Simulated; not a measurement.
# The crystal structure of Zr₃Au

Zr₃Au, cubic, space group Pm3̄n (No. 223); a = 5.448 Å. Cell and atoms were relaxed with PBEsol.

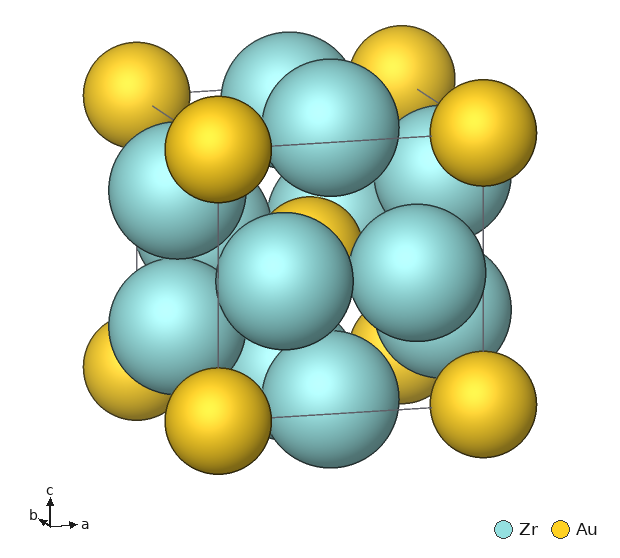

Balls are drawn so that nearest neighbours touch.

Each Zr has two Zr neighbours, 2.72 Å away, in a straight line. Around each Au lie twelve Zr, at the corners of a distorted icosahedron, 3.05 Å away.

The conventional cell holds 2 formula units in 161.7 Å³, which makes a density of 9.67 g/cm³.

Cost of the run (cell relaxation, PBEsol, Zr3Au, 8 atoms, k-mesh 8×8×8, cutoff 420 eV): 14 s of wall time on 8 threads of Arm Neoverse V2, shared host.
